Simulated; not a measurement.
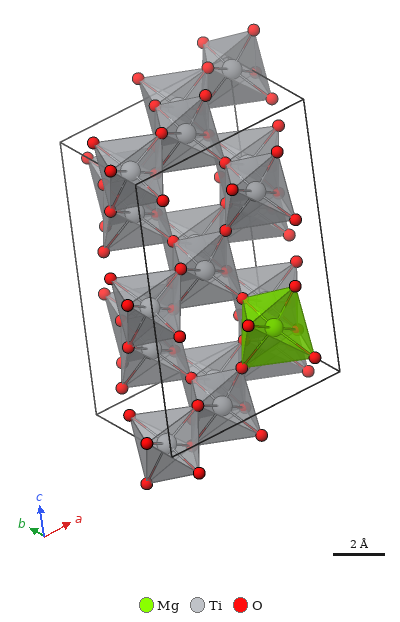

Figure 1. The structure (polyhedral view of the cell of the calculation, seen slightly off an axis; polyhedra are completed across the faces of the cell). An atom can appear more than once, as a periodic image.

**Single-point calculation, with input and output: MgTi15O32 (part 1 of 3)**

The run: single-point calculation of MgTi15O32 (defect cell, 48 atoms in the cell). Method and program: DFT PBE, scalar-relativistic, plane waves, PAW, spin-polarised.

The structure derives from a Materials Project entry.

Input
```yaml
crystal:
  lattice:
    - [2.633531, -5.41331, -4.796637]
    - [2.633531, 5.41331, -4.796637]
    - [10.824136, 0.0, 0.0]
  atoms:
    - { symbol: Mg, position: [0.6893559959, 0.0608907167, 0.2501837348], spin: 0.2 }
    - { symbol: Ti, position: [0.1868417607, 0.5630153749, 0.2501347842] }
    - { symbol: Ti, position: [0.444447979, 0.3121995715, 0.4971123994] }
    - { symbol: Ti, position: [0.9340571826, 0.8095523051, 0.4992369457] }
    - { symbol: Ti, position: [0.1917140332, 0.5586044173, 0.7501431893] }
    - { symbol: Ti, position: [0.6894060355, 0.0613633701, 0.7501144224] }
    - { symbol: Ti, position: [0.9406956073, 0.8165295095, 0.0008810795] }
    - { symbol: Ti, position: [0.4385375396, 0.3059030161, 0.0031971238] }
    - { symbol: Ti, position: [0.8101972517, 0.4344241634, 0.2488859204] }
    - { symbol: Ti, position: [0.3156215567, 0.9407321844, 0.2509680542] }
    - { symbol: Ti, position: [0.5600623999, 0.6942130698, 0.4967227349] }
    - { symbol: Ti, position: [0.0624823659, 0.1883261158, 0.5005889251] }
    - { symbol: Ti, position: [0.3098804741, 0.9382737418, 0.7506955142] }
    - { symbol: Ti, position: [0.8119696589, 0.4408650032, 0.7497690672] }
    - { symbol: Ti, position: [0.0559975022, 0.1902619837, 0.0032915964] }
    - { symbol: Ti, position: [0.5620605671, 0.6879539345, 0.0001879236] }
    - { symbol: O, position: [0.7257670622, 0.6068259583, 0.1064545582] }
    - { symbol: O, position: [0.2237329932, 0.1033203095, 0.103314242] }
    - { symbol: O, position: [0.4624476273, 0.8423348358, 0.3621412183], spin: 0.2 }
    - { symbol: O, position: [0.9774115486, 0.3549568467, 0.3552242186] }
    - { symbol: O, position: [0.2297485562, 0.1032214744, 0.6028382848] }
    - { symbol: O, position: [0.7263235067, 0.5997965513, 0.6097737441] }
    - { symbol: O, position: [0.9783664786, 0.3534071559, 0.8542220699] }
    - { symbol: O, position: [0.4785630434, 0.8542490258, 0.8549024605] }
    - { symbol: O, position: [0.7708214116, 0.886932822, 0.4035097525], spin: 0.2 }
    - { symbol: O, position: [0.271574522, 0.3962957663, 0.3959989032] }
    - { symbol: O, position: [0.5249112951, 0.1449035733, 0.6448160854] }
    - { symbol: O, position: [0.0229294721, 0.6430639389, 0.6464518028] }
    - { symbol: O, position: [0.2750159253, 0.3971355135, 0.8931012603] }
    - { symbol: O, position: [0.7728246245, 0.8940442064, 0.8946553308] }
    - { symbol: O, position: [0.0254470782, 0.6484449258, 0.1443401301] }
    - { symbol: O, position: [0.5124149941, 0.1443110917, 0.1445740965], spin: 0.2 }
    - { symbol: O, position: [0.6475270391, 0.5264008114, 0.3969454989] }
    - { symbol: O, position: [0.1434840972, 0.02439784, 0.3937466621] }
    - { symbol: O, position: [0.3970571602, 0.7715883675, 0.646267305] }
    - { symbol: O, position: [0.8964642963, 0.2713879929, 0.6455674067] }
    - { symbol: O, position: [0.1503494646, 0.0243180575, 0.8907537223] }
    - { symbol: O, position: [0.6469436278, 0.5210673914, 0.8974483675] }
    - { symbol: O, position: [0.9079201051, 0.2876867808, 0.1380886263], spin: 0.2 }
    - { symbol: O, position: [0.3945514161, 0.7729925772, 0.1449980284] }
    - { symbol: O, position: [0.8633014249, 0.978939528, 0.0971801572], spin: 0.2 }
    - { symbol: O, position: [0.3537831762, 0.4784355926, 0.1044512762] }
    - { symbol: O, position: [0.6050489704, 0.2379919585, 0.3555742893], spin: 0.2 }
    - { symbol: O, position: [0.1012971961, 0.7247632492, 0.3558976671] }
    - { symbol: O, position: [0.353475771, 0.4753444263, 0.6069096755] }
    - { symbol: O, position: [0.8571632536, 0.9766636947, 0.6063255668] }
    - { symbol: O, position: [0.1069778338, 0.7278906679, 0.8535776227] }
    - { symbol: O, position: [0.6048971872, 0.2263527112, 0.8548181997] }
magnetization:
  spin_polarized: true
basis:
  ecutwfc: 420
  fft_grid_basis: typed
kpoints:
  mp_grid: { grid: [2, 2, 1] }
hamiltonian:
  xc: pbe
  pseudopotentials: { kind: paw }
scf:
  occupations: { method: gaussian, width: 0.05 }
output:
  forces: true
  stress: false
  eigenvalues: true
  bader: true
  write_density: true
  volumetric_format: npy
  populations: true
```

Launched with:
```bash
dft run input.yaml --threads 4 --pin off --max-ram 10240MiB --backend cpu --events-out ev --progress --plain --runs-dir out
```

Output
```
Engine: dft, x86_64-unknown-linux-gnu
Pseudopotentials: kind: paw
Pseudopotential: Mg, paw, valence charge 10, recommended cutoff 420 eV (normal), Mg.paw
Pseudopotential: Ti, paw, valence charge 12, recommended cutoff 420 eV (normal), Ti.paw
Pseudopotential: O, paw, valence charge 6, recommended cutoff 420 eV (normal), O.paw
Functional definition: PBE
  parameter kappa = 0.804
  parameter beta = 0.06672455060314922
  exchange = pbe_x(kappa = kappa, mu = beta*pi^2/3)
  correlation = pbe_c(beta = beta)
Crystal: 48 atoms, lattice volume = 562.112 Å³
Basis set: ecut = 420 eV, 10985 PW (Γ), exchange–correlation on 108×108×150 points (8 copies of the dense FFT grid, shifted against one another)
Bands: 240, of which v1, the nominal top of the filled ones, is band 191 counted from 1 (190 counted from 0)
Symmetry: 1 space group operations
Space group: P1 (ITA 1), of the structure as read, at distance tolerance 8.3e-5 Å
Magnetic group: BNS 1.1 (UNI 1), of the structure as read, at distance tolerance 8.3e-5 Å
k-points: 4
Non-local potential: Mg, projectors of the file, l = 0: 3, l = 1: 2, l = 2: 1
Non-local potential: Ti, projectors of the file, l = 0: 3, l = 1: 2, l = 2: 3, l = 3: 1
Non-local potential: O, projectors of the file, l = 0: 2, l = 1: 2, l = 2: 1
PAW form: soft (Blöchl's): semilocal exchange-correlation on the pseudo side does not see the compensation charge
PAW one-centre angular grid: Mg, 110 points (default); XC on 64 Gauss nodes
PAW one-centre angular grid: Ti, 590 points (default); XC on 64 Gauss nodes
PAW one-centre angular grid: O, 110 points (default); XC on 64 Gauss nodes
Initial density: superposition of atomic densities (chi_scale 0.1, normalization cell, long waves kept (reshape's long-wave potential 0.04 eV rms))
Starting moments: Σ|m| = 1.4 μB on 7 of 48 sites
Initial wavefunctions: pseudopotential atomic-orbital guess
Functional: x = pbe(κ = 0.804, μ = 0.2195149727645171), c = pbe(β = 0.06672455060314922)
SCF iter   1: F=—  HF=-57632.142302 eV  |F-HF|=—  |Δ(HF+E_count)|=         —  Δρ=3.54e-2 (↑3.02e-2 ↓3.54e-2)  dr2=2.88e1  dr2_m=3.48e-1  M=2.000 μB ∫|m|=2.193 μB  β_m=0.30  ethr=3.10e-3  ⟨swp⟩=4.8  Hψ=6478  notcnv=0  defer=6
Mixer restart at iter 1: flushing history
preconditioner: auto → Resta (q_TF=auto, 2.558 Å⁻¹)  ε∞=7.9  [insulator: Δε(μ)=0.054 eV  Ē_g=9.472 eV  σ=0.050 eV  W_gap=0.52  n_scr=158 (ndim 8)  ℏωp=25.0 eV  f_vac=0.000  D(μ)=12.26/eV (n_scr^D=76)  ε∞_Penn≈7.9]
spin=Collinear: Resta preconditioning applied to the charge; magnetization (m = ρ↑ − ρ↓) channel mixes plain (no charge-response kernel on spin).
SCF iter   2: F=—  HF=-57629.643229 eV  |F-HF|=—  |Δ(HF+E_count)|=    2.50e0  Δρ=2.26e-2 (↑1.98e-2 ↓2.26e-2)  dr2=1.12e1  dr2_m=1.63e-1  M=1.995 μB ∫|m|=2.230 μB  β_m=0.48  ethr=3.10e-3  ⟨swp⟩=3.0  Hψ=3666  notcnv=0  defer=334
SCF iter   3: F=—  HF=-57635.760191 eV  |F-HF|=—  |Δ(HF+E_count)|=    6.12e0  Δρ=1.49e-2 (↑1.01e-2 ↓1.49e-2)  dr2=4.15e0  dr2_m=1.33e-1  M=0.882 μB ∫|m|=1.277 μB  β_m=0.64  ethr=2.92e-3  ⟨swp⟩=2.0  Hψ=2738  notcnv=0  defer=334
SCF iter   4: F=—  HF=-57637.998783 eV  |F-HF|=—  |Δ(HF+E_count)|=    2.24e0  Δρ=9.43e-3 (↑8.21e-3 ↓9.43e-3)  dr2=1.81e0  dr2_m=7.83e-2  M=0.544 μB ∫|m|=0.906 μB  β_m=0.82  ethr=1.09e-3  ⟨swp⟩=2.0  Hψ=2950  notcnv=0  defer=334
SCF iter   5: F=—  HF=-57638.337949 eV  |F-HF|=—  |Δ(HF+E_count)|=   3.39e-1  Δρ=1.30e-2 (↑1.18e-2 ↓1.30e-2)  dr2=4.28e0  dr2_m=5.64e-3  M=0.355 μB ∫|m|=0.530 μB  β_m=0.66  ethr=4.73e-4  ⟨swp⟩=2.0  Hψ=3050  notcnv=0  defer=326  recentre
SCF iter   6: F=—  HF=-57638.262889 eV  |F-HF|=—  |Δ(HF+E_count)|=   7.51e-2  Δρ=7.40e-3 (↑6.68e-3 ↓7.40e-3)  dr2=1.26e0  dr2_m=1.89e-3  M=0.398 μB ∫|m|=0.539 μB  β_m=0.54  ethr=4.73e-4  ⟨swp⟩=2.0  Hψ=3002  notcnv=0  defer=326
SCF iter   7: F=—  HF=-57638.082892 eV  |F-HF|=—  |Δ(HF+E_count)|=   1.80e-1  Δρ=3.40e-3 (↑2.74e-3 ↓3.40e-3)  dr2=2.36e-1  dr2_m=1.69e-3  M=0.218 μB ∫|m|=0.329 μB  β_m=0.61  ethr=3.29e-4  ⟨swp⟩=2.0  Hψ=2704  notcnv=0  defer=326
SCF iter   8: F=—  HF=-57638.115614 eV  |F-HF|=—  |Δ(HF+E_count)|=   3.27e-2  Δρ=1.76e-3 (↑1.46e-3 ↓1.76e-3)  dr2=7.25e-2  dr2_m=7.62e-4  M=0.165 μB ∫|m|=0.262 μB  β_m=0.76  ethr=6.17e-5  ⟨swp⟩=1.2  Hψ=2034  notcnv=0  defer=326
SCF iter   9: F=—  HF=-57638.136991 eV  |F-HF|=—  |Δ(HF+E_count)|=   2.14e-2  Δρ=1.14e-3 (↑9.53e-4 ↓1.14e-3)  dr2=2.43e-2  dr2_m=3.55e-4  M=0.106 μB ∫|m|=0.180 μB  β_m=0.67  ethr=1.90e-5  ⟨swp⟩=2.2  Hψ=2968  notcnv=0  defer=326
SCF iter  10: F=—  HF=-57638.136738 eV  |F-HF|=—  |Δ(HF+E_count)|=   2.53e-4  Δρ=4.98e-4 (↑4.98e-4 ↓4.08e-4)  dr2=3.42e-3  dr2_m=2.04e-4  M=0.080 μB ∫|m|=0.136 μB  β_m=0.68  ethr=6.36e-6  ⟨swp⟩=2.0  Hψ=2690  notcnv=0  defer=326
SCF iter  11: F=—  HF=-57638.137148 eV  |F-HF|=—  |Δ(HF+E_count)|=   4.09e-4  Δρ=2.86e-4 (↑2.86e-4 ↓2.49e-4)  dr2=1.16e-3  dr2_m=1.17e-4  M=0.061 μB ∫|m|=0.103 μB  β_m=0.66  ethr=8.94e-7  ⟨swp⟩=2.0  Hψ=2776  notcnv=0  defer=326
SCF iter  12: F=—  HF=-57638.137338 eV  |F-HF|=—  |Δ(HF+E_count)|=   1.90e-4  Δρ=2.07e-4 (↑1.64e-4 ↓2.07e-4)  dr2=6.10e-4  dr2_m=6.65e-5  M=0.047 μB ∫|m|=0.079 μB  β_m=0.60  ethr=3.03e-7  ⟨swp⟩=2.0  Hψ=2839  notcnv=0  defer=326
SCF iter  13: F=—  HF=-57638.137375 eV  |F-HF|=—  |Δ(HF+E_count)|=   3.70e-5  Δρ=1.11e-4 (↑1.11e-4 ↓9.52e-5)  dr2=8.10e-5  dr2_m=3.71e-5  M=0.034 μB ∫|m|=0.058 μB  β_m=0.65  ethr=1.60e-7  ⟨swp⟩=2.0  Hψ=2622  notcnv=0  defer=326
SCF iter  14: F=—  HF=-57638.137226 eV  |F-HF|=—  |Δ(HF+E_count)|=   1.49e-4  Δρ=8.37e-5 (↑8.37e-5 ↓7.38e-5)  dr2=6.61e-5  dr2_m=1.84e-5  M=0.024 μB ∫|m|=0.040 μB  β_m=0.66  ethr=2.12e-8  ⟨swp⟩=2.0  Hψ=2934  notcnv=0  defer=326
SCF iter  15: F=—  HF=-57638.137239 eV  |F-HF|=—  |Δ(HF+E_count)|=   1.32e-5  Δρ=5.57e-5 (↑4.92e-5 ↓5.57e-5)  dr2=4.35e-5  dr2_m=6.65e-6  M=0.014 μB ∫|m|=0.024 μB  β_m=0.67  ethr=1.73e-8  ⟨swp⟩=2.0  Hψ=2926  notcnv=0  defer=326
SCF iter  16: F=—  HF=-57638.137247 eV  |F-HF|=—  |Δ(HF+E_count)|=   8.19e-6  Δρ=5.09e-5 (↑3.67e-5 ↓5.09e-5)  dr2=3.66e-5  dr2_m=2.71e-6  M=0.008 μB ∫|m|=0.015 μB  β_m=0.58  ethr=1.14e-8  ⟨swp⟩=2.0  Hψ=2824  notcnv=0  defer=326
SCF iter  17: F=—  HF=-57638.137248 eV  |F-HF|=—  |Δ(HF+E_count)|=   9.94e-7  Δρ=2.33e-5 (↑2.33e-5 ↓1.66e-5)  dr2=5.20e-6  dr2_m=9.64e-7  M=0.004 μB ∫|m|=0.008 μB  β_m=0.65  ethr=9.57e-9  ⟨swp⟩=2.0  Hψ=2681  notcnv=0  defer=326
SCF iter  18: F=—  HF=-57638.137250 eV  |F-HF|=—  |Δ(HF+E_count)|=   2.02e-6  Δρ=1.47e-5 (↑9.46e-6 ↓1.47e-5)  dr2=2.36e-6  dr2_m=2.87e-7  M=0.002 μB ∫|m|=0.004 μB  β_m=0.65  ethr=1.36e-9  ⟨swp⟩=2.0  Hψ=2921  notcnv=0  defer=326
SCF iter  19: F=—  HF=-57638.137251 eV  |F-HF|=—  |Δ(HF+E_count)|=   5.97e-7  Δρ=7.82e-6 (↑7.82e-6 ↓6.66e-6)  dr2=9.11e-7  dr2_m=8.76e-8  M=0.001 μB ∫|m|=0.002 μB  β_m=0.63  ethr=6.18e-10  ⟨swp⟩=2.0  Hψ=2932  notcnv=0  defer=326
SCF iter  20: F=—  HF=-57638.137251 eV  |F-HF|=—  |Δ(HF+E_count)|=   1.48e-7  Δρ=4.40e-6 (↑4.40e-6 ↓4.15e-6)  dr2=2.92e-7  dr2_m=2.84e-8  M=0.000 μB ∫|m|=0.001 μB  β_m=0.59  ethr=2.39e-10  ⟨swp⟩=2.0  Hψ=2741  notcnv=0  defer=326
SCF iter  21: F=—  HF=-57638.137251 eV  |F-HF|=—  |Δ(HF+E_count)|=   3.62e-8  Δρ=2.75e-6 (↑2.75e-6 ↓1.88e-6)  dr2=4.81e-8  dr2_m=1.57e-8  M=0.000 μB ∫|m|=0.001 μB  β_m=0.75  ethr=7.64e-11  ⟨swp⟩=2.0  Hψ=2666  notcnv=0  defer=326
SCF iter  22: F=—  HF=-57638.137251 eV  |F-HF|=—  |Δ(HF+E_count)|=   4.34e-8  Δρ=1.84e-6 (↑1.29e-6 ↓1.84e-6)  dr2=3.02e-8  dr2_m=7.15e-9  M=0.000 μB ∫|m|=0.001 μB  β_m=0.88  ethr=1.26e-11  ⟨swp⟩=2.0  Hψ=2888  notcnv=0  defer=326
SCF iter  23: F=—  HF=-57638.137251 eV  |F-HF|=—  |Δ(HF+E_count)|=   1.13e-8  Δρ=1.32e-6 (↑9.73e-7 ↓1.32e-6)  dr2=1.98e-8  dr2_m=3.21e-9  M=0.000 μB ∫|m|=0.000 μB  β_m=0.87  ethr=7.91e-12  ⟨swp⟩=2.0  Hψ=2841  notcnv=0  defer=326
SCF iter  24: F=—  HF=-57638.137251 eV  |F-HF|=—  |Δ(HF+E_count)|=   2.71e-9  Δρ=8.33e-7 (↑8.33e-7 ↓5.67e-7)  dr2=7.99e-9  dr2_m=9.48e-10  M=0.000 μB ∫|m|=0.000 μB  β_m=0.83  ethr=5.17e-12  ⟨swp⟩=7.5  Hψ=7627  notcnv=0
SCF iter  25: F=-57638.137251 eV  HF=-57638.137251 eV  |F-HF|=7.61e-9  |Δ(HF+E_count)|=   1.54e-9  Δρ=6.40e-7 (↑6.23e-7 ↓6.40e-7)  dr2=8.67e-9  dr2_m=3.54e-10  M=0.000 μB ∫|m|=0.000 μB  ethr=2.09e-12  ⟨swp⟩=2.0  Hψ=3456  notcnv=0
SCF 1 converged in 25 iterations: F = -57638.137251 eV  dr2 = 8.67e-9
  greatest PAW one-centre occupation: 1.000 electrons in one spin orbital (limit 2), on the Mg atom at site 0 (counted from 0), in its partial waves of l = 0
```

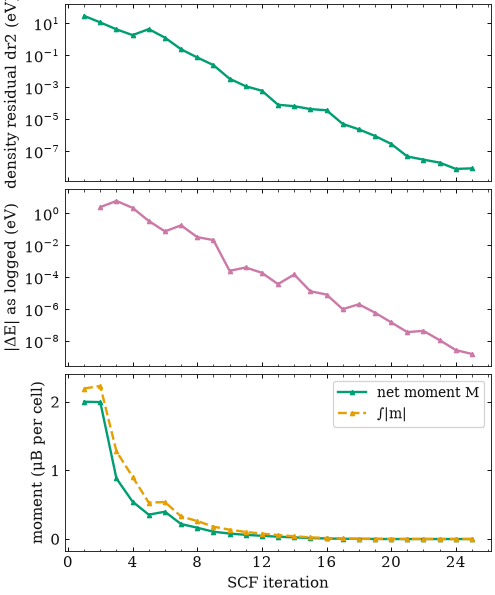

Figure 2. Convergence of the self-consistent field: density residual dr2, size of the energy change and magnetic moment against the SCF iteration. The residual comes down, with one marked jump up, by a factor of about 2.5, at step 5. The net moment goes from 2.0 to 0.0 μB per cell, and ∫|m| falls to zero.

Cost: the run behind this (48 atoms in its input) took 1.8 min of wall time on 4 threads of Intel Xeon 6975P-C (Granite Rapids), with a peak memory of 2.9 GiB. The host was shared, and the program was a development build.
